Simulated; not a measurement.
# Geometry relaxation, with input and output: Ta3Au4N3 (part 1 of 3)

Ta3Au4N3 (interface cell, 10 atoms in the cell), computed with DFT PBEsol, scalar-relativistic, plane waves, PAW, no spin polarisation.

The structure derives from an entry of the Crystallography Open Database. It belongs to a series of runs on one base structure; here: film shifted by (0, 0) in the plane. Figures and captions count atoms from 1; the log counts them from 0 in places.

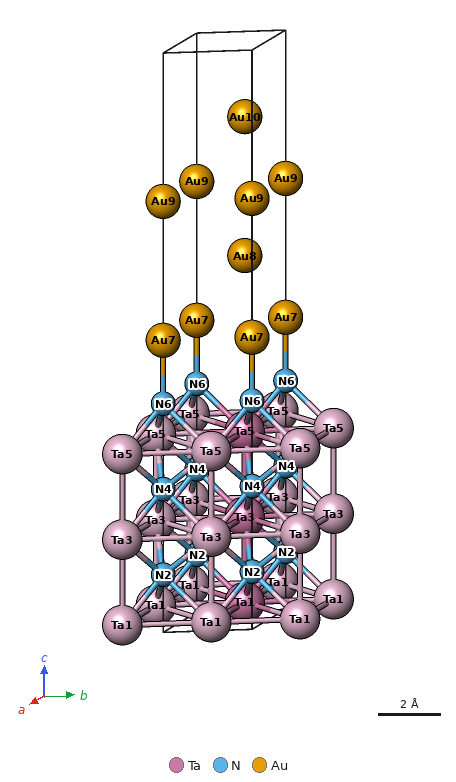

Figure 1. The starting structure (ball-and-stick view of the cell of the calculation, seen slightly off an axis; neighbours outside the cell are drawn fainter; atoms are numbered from 1 in the order of the input). An atom can appear more than once, as a periodic image.

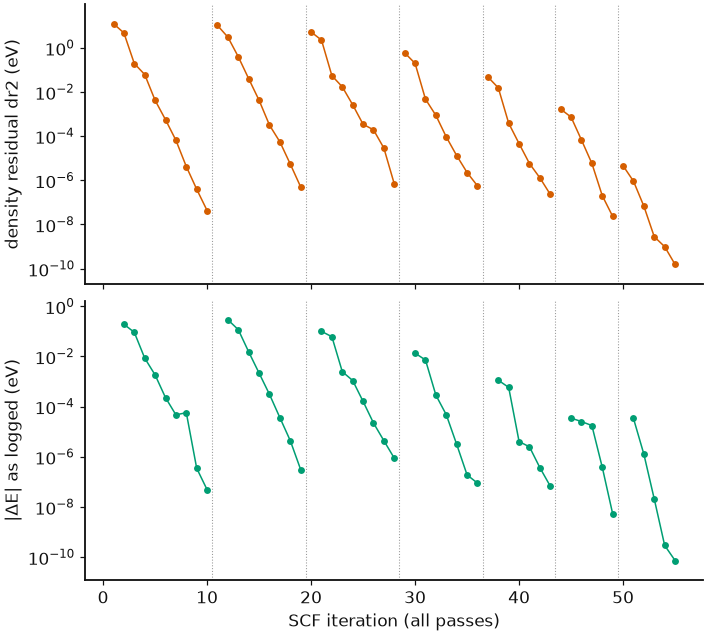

Figure 2. Convergence of the self-consistent field: density residual dr2 and size of the energy change against the SCF iteration. The dotted lines part the SCF passes of the relaxation: geometry steps, rejected trials and re-solves on a re-selected basis. The 7 passes take 6 to 10 iterations each, 55 in all.

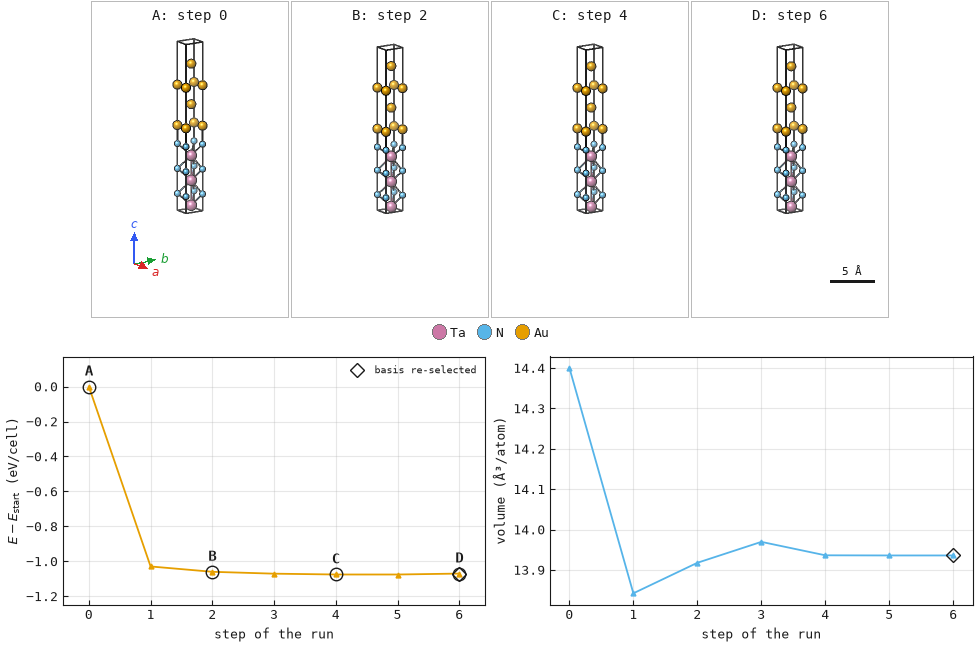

Figure 3. Frames of the relaxation (ball-and-stick view of the cell of the calculation, seen slightly off an axis) above the curves, on which the letters mark them (the first geometry is step 0 here and step 1 in the log).

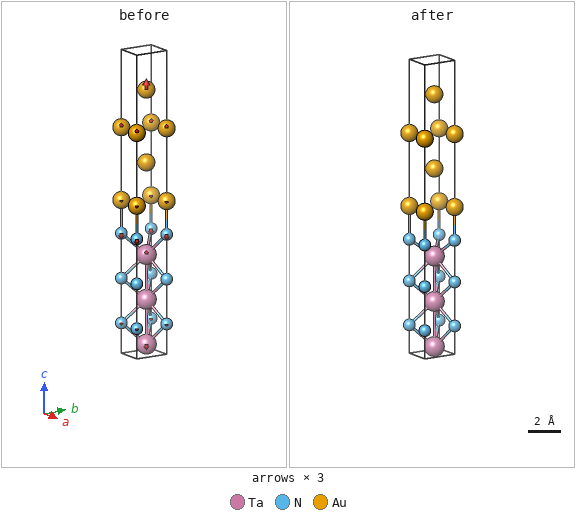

Figure 4. Before (left) and after (right) the relaxation, at one scale (ball-and-stick view of the cell of the calculation, seen slightly off an axis). The red arrows give the displacements (without the part carried along by the change of the cell), magnified 3 times. The largest move relative to the cell is that of Au10, 0.25 Å. Largest moves by element: Au 0.25 Å, N 0.14 Å, Ta 0.13 Å. Cell: a = b stay at 2.924 Å, c 19.449 → 18.822 Å (−3.2 %). Volume −3.2 %. Among the contacts that change: Ta1–Au10 3.150 → 2.669 Å, Ta5–N6 2.216 → 2.045 Å, N4–Ta5 2.216 → 2.265 Å, Ta3–Ta5 2.871 → 2.900 Å. Among the angles that change: Ta5–N6–Ta5 82.6° → 91.3°, Ta5–N6–Au7 130.4° → 124.4°, Ta5–N4–Ta5 82.6° → 80.4°. Over 5 geometry steps the energy falls by 1.075 eV per cell of the calculation. The largest force component goes from 5.3 to 0.0037 eV/Å. Pressure: −6.60 GPa at the start and −0.50 GPa at the end. A last SCF at the same geometry on a re-selected plane-wave basis shifts the energy by +5.4 meV per cell of the calculation. (Atoms are counted from 1 in the order of the input.)

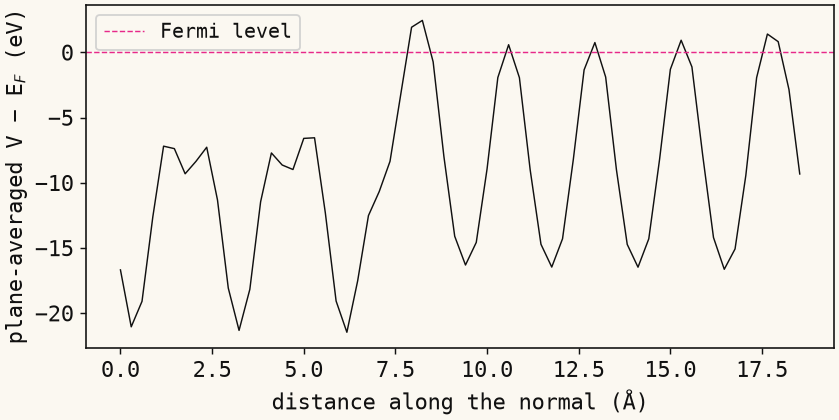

Figure 5. Plane average of the electrostatic potential energy of an electron across the cell, from the Fermi level.

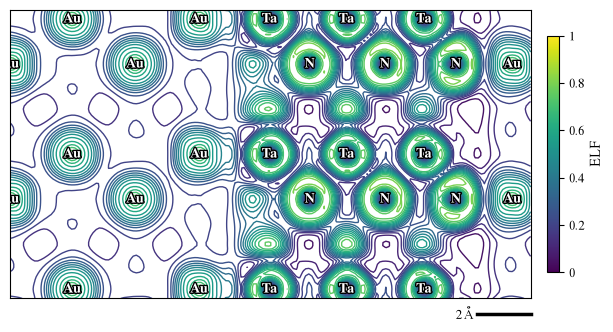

Figure 6. Electron localisation function on the (110) plane of the calculation cell. Ta–N (2.05 Å): the ELF peaks at about 0.80 in the valence shell of N, 0.6 Å from its nucleus, and drops to about 0.30 between the two atoms; no shared pair; the contact is polar. Au–N (2.13 Å): the ELF peaks at about 0.80 in the valence shell of N, 0.6 Å from its nucleus, and drops to about 0.25 between the two atoms. Ta–Au (2.67 Å): the ELF is about 0.35 at the midpoint (no localised pair between them). Ta–Ta (2.89 Å): the ELF is about 0.25 at the midpoint (no shared electron pair). Ta–N (2.19 Å): the ELF is about 0.20 at the midpoint; a polar contact without a shared pair, in a metal. The strong features right at Ta and Au lie inside the PAW spheres (semicore, d or f shells) and say nothing about bonding. In a PAW calculation such maps are meaningful between the atoms, not at the nuclei.

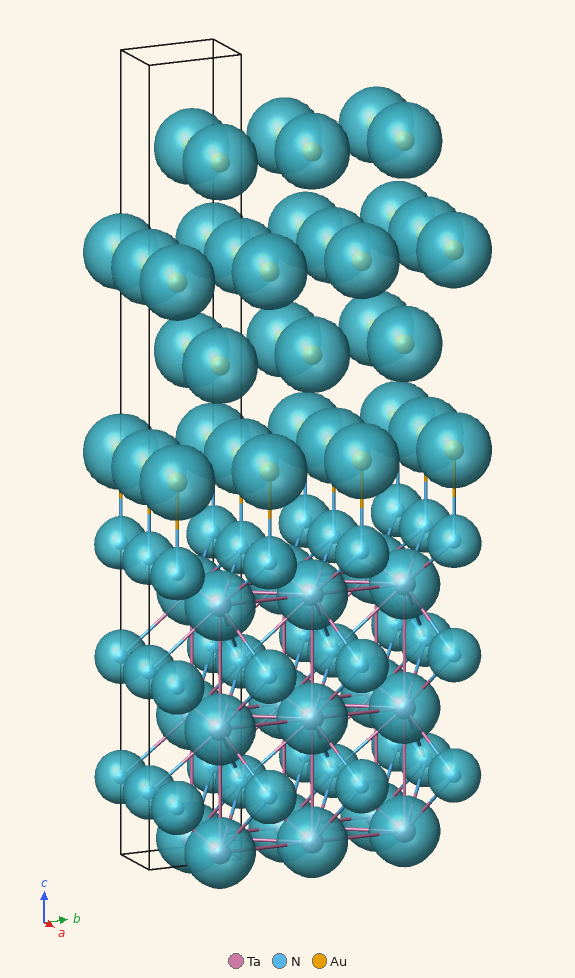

Figure 7. Isosurface of the valence charge density (pseudo) at 1.5 e/Å³ (cyan), seen slightly off an axis. Sticks mark near contacts. The outline is the calculation cell. At this value the density breaks into separate islands; it holds about 65 % of the electrons treated as valence (semicore included). It is pinched off along the Ta–N (2.05 Å), Au–N (2.13 Å), Ta–Au (2.67 Å) and Ta–Ta (2.89 Å) contacts. On the grid the lowest density along these lines, outside the cores, is 0.85 e/Å³ (Ta–N, 2.05 Å), 0.7 e/Å³ (Au–N, 2.13 Å), 0.4 e/Å³ (Ta–Au, 2.67 Å) and 0.29 e/Å³ (Ta–Ta, 2.89 Å).

These pictures come from the run below.

## The input
```yaml
crystal:
  lattice:
    - [2.9239890447, 0.0, 0.0]
    - [-1.4619945224, 2.5322487931, 0.0]
    - [0.0, 0.0, 19.4492464743]
  atoms:
    - { symbol: Ta, position: [0.3333333333, 0.6666666667, 0.0257079368] }
    - { symbol: "N", position: [0.0, 0.0, 0.0995084218] }
    - { symbol: Ta, position: [0.3333333333, 0.6666666667, 0.1733089067] }
    - { symbol: "N", position: [0.0, 0.0, 0.2471093916] }
    - { symbol: Ta, position: [0.3333333333, 0.6666666667, 0.3209098766] }
    - { symbol: "N", position: [0.0, 0.0, 0.3947103615] }
    - { symbol: Au, position: [0.0, 0.0, 0.5042261724] }
    - { symbol: Au, position: [0.3333333333, -0.3333333333, 0.6240667599] }
    - { symbol: Au, position: [0.0, 0.0, 0.7439073473] }
    - { symbol: Au, position: [0.3333333333, -0.3333333333, 0.8637479347] }
basis:
  ecutwfc: 420
kpoints:
  mp_grid: { grid: [12, 12, 2] }
hamiltonian:
  xc: pbesol
scf:
  occupations: { method: gaussian, width: 0.1 }
output:
  forces: true
  stress: true
  eigenvalues: true
  populations: true
  write_density: true
  write_potential: true
  elf: true
  volumetric_format: npy
relax:
  adjacent_minimum: "off"
  f_tol: 0.02
  max_steps: 70
  cell: { fix: [a, b, gamma, alpha, beta], stress_tol: 0.15 }
```

Launched with:
```bash
dft run input.yaml --threads 4 --pin off --max-ram 10240MiB --backend cpu --events-out ev --progress --plain --runs-dir out
```

## Log
```
Engine: dft, x86_64-unknown-linux-gnu
Pseudopotentials: kind: paw
Pseudopotential: Ta, paw, valence charge 13, recommended cutoff 420 eV (normal), Ta.paw
Pseudopotential: N, paw, valence charge 5, recommended cutoff 420 eV (normal), N.paw
Pseudopotential: Au, paw, valence charge 19, recommended cutoff 420 eV (normal), Au.paw
Functional definition: PBEsol
  exchange = pbesol_x
  correlation = pbesol_c
Crystal: 10 atoms, lattice volume = 144.007 Å³
Basis set: ecut = 420 eV, 2789 PW (Γ), exchange–correlation on 40×40×270 points (8 copies of the dense FFT grid, shifted against one another)
Bands: 78, of which v1, the nominal top of the filled ones, is band 65 counted from 1 (64 counted from 0)
Symmetry: 6 space group operations
Space group: P3m1 (ITA 156), of the structure as read, at distance tolerance 5.2e-5 Å
k-points: 38 of 288 (time reversal used)
Non-local potential: Ta, projectors of the file, l = 0: 3, l = 1: 2, l = 2: 2, l = 3: 1
Non-local potential: N, projectors of the file, l = 0: 2, l = 1: 2, l = 2: 1
Non-local potential: Au, projectors of the file, l = 0: 3, l = 1: 2, l = 2: 2, l = 3: 1
PAW form: soft (Blöchl's): semilocal exchange-correlation on the pseudo side does not see the compensation charge
PAW frozen core: Ta, regenerated for the run's functional, and the local potential with it (the file was generated under x = pbe(κ = 0.804, μ = 0.2195149727645171), c = pbe(β = 0.06672455060314922))
PAW frozen core: N, regenerated for the run's functional, and the local potential with it (the file was generated under x = pbe(κ = 0.804, μ = 0.2195149727645171), c = pbe(β = 0.06672455060314922))
PAW frozen core: Au, regenerated for the run's functional, and the local potential with it (the file was generated under x = pbe(κ = 0.804, μ = 0.2195149727645171), c = pbe(β = 0.06672455060314922))
PAW one-centre angular grid: Ta, 590 points (default); XC on 64 Gauss nodes
PAW one-centre angular grid: N, 110 points (default); XC on 64 Gauss nodes
PAW one-centre angular grid: Au, 590 points (default); XC on 64 Gauss nodes
Initial density: superposition of atomic densities (neutral atoms: chi_scale 0, normalization atom), corrected by the library's trained network
Initial wavefunctions: pseudopotential atomic-orbital guess
Functional: x = pbesol(κ = 0.804, μ = 0.12345679012345678), c = pbesol(β = 0.046)
SCF iter   1: F=—  HF=-82587.472184 eV  |F-HF|=—  |Δ(HF+E_count)|=         —  Δρ=1.97e-2  dr2=1.23e1  ethr=1.77e-3  ⟨swp⟩=5.4  Hψ=10122  notcnv=0  defer=49
preconditioner: auto → Kerker (q_TF=auto, 2.682 Å⁻¹)  [metal: Δε(μ)=0.049 eV  Ē_g=8.065 eV  σ=0.100 eV  W_gap=0.27  n_scr=58 (ndim 8)  ℏωp=26.6 eV  f_vac=0.000  D(μ)=3.77/eV (n_scr^D=12)]
SCF iter   2: F=—  HF=-82587.281262 eV  |F-HF|=—  |Δ(HF+E_count)|=   1.91e-1  Δρ=1.01e-2  dr2=4.69e0  ethr=1.77e-3  ⟨swp⟩=1.0  Hψ=3420  notcnv=0  defer=53
SCF iter   3: F=—  HF=-82587.190407 eV  |F-HF|=—  |Δ(HF+E_count)|=   9.09e-2  Δρ=3.04e-3  dr2=1.93e-1  ethr=1.77e-3  ⟨swp⟩=1.7  Hψ=2745  notcnv=0  defer=53
SCF iter   4: F=—  HF=-82587.181871 eV  |F-HF|=—  |Δ(HF+E_count)|=   8.54e-3  Δρ=1.06e-3  dr2=6.15e-2  ethr=1.48e-4  ⟨swp⟩=1.1  Hψ=3432  notcnv=0  defer=227
SCF iter   5: F=—  HF=-82587.180053 eV  |F-HF|=—  |Δ(HF+E_count)|=   1.82e-3  Δρ=4.42e-4  dr2=4.17e-3  ethr=4.73e-5  ⟨swp⟩=1.0  Hψ=2725  notcnv=0  defer=227
SCF iter   6: F=—  HF=-82587.179826 eV  |F-HF|=—  |Δ(HF+E_count)|=   2.27e-4  Δρ=1.81e-4  dr2=5.54e-4  ethr=3.21e-6  ⟨swp⟩=1.1  Hψ=2728  notcnv=0  defer=227
SCF iter   7: F=—  HF=-82587.179779 eV  |F-HF|=—  |Δ(HF+E_count)|=   4.67e-5  Δρ=6.70e-5  dr2=6.50e-5  ethr=4.26e-7  ⟨swp⟩=2.0  Hψ=2946  notcnv=0  defer=227
SCF iter   8: F=—  HF=-82587.179723 eV  |F-HF|=—  |Δ(HF+E_count)|=   5.69e-5  Δρ=2.41e-5  dr2=4.20e-6  ethr=5.00e-8  ⟨swp⟩=1.9  Hψ=3515  notcnv=0  defer=227
SCF iter   9: F=—  HF=-82587.179722 eV  |F-HF|=—  |Δ(HF+E_count)|=   3.46e-7  Δρ=8.00e-6  dr2=3.93e-7  ethr=3.23e-9  ⟨swp⟩=2.0  Hψ=4052  notcnv=0  defer=227
SCF iter  10: F=-82587.179722 eV  HF=-82587.179722 eV  |F-HF|=3.57e-8  |Δ(HF+E_count)|=   4.84e-8  Δρ=2.51e-6  dr2=4.26e-8  ethr=7.69e-11  ⟨swp⟩=15.3  Hψ=20207  notcnv=0
SCF 1 converged in 10 iterations: F = -82587.179722 eV  dr2 = 4.26e-8
  greatest PAW one-centre occupation: 1.001 electrons in one spin orbital (limit 2), on the Au atom at site 6 (counted from 0), in its partial waves of l = 0
relax step   1: F+E_penalty+E_count = -82587.17972209 eV  Δ(F+E_penalty+E_count) = +0.000e0 eV  max|allowed force component| = 5.293e0 eV/Å  Δτ_max = 0.0000 Å  P = -6.596 GPa  Ω = 144.007 Å³  fix = [a, b, alpha, beta, gamma]  reactions: a -3.958, b -3.958 GPa  (10 SCF iters, dr2 threshold 1.00e-7 eV, accepted)
Crystal: 10 atoms, lattice volume = 138.423 Å³
Basis set: ecut = 420 eV, 2691 PW (Γ), exchange–correlation on 40×40×270 points (8 copies of the dense FFT grid, shifted against one another)
Initial density: handed on by an earlier stage of this run
Initial wavefunctions: those handed on with the density
```

The PBEsol cell relaxation behind this (10 atoms in its input) took 45 s of wall time on 4 threads of Intel Xeon 6975P-C (Granite Rapids), with a peak memory of 0.81 GiB. The host was shared with other jobs. The program was a development build.
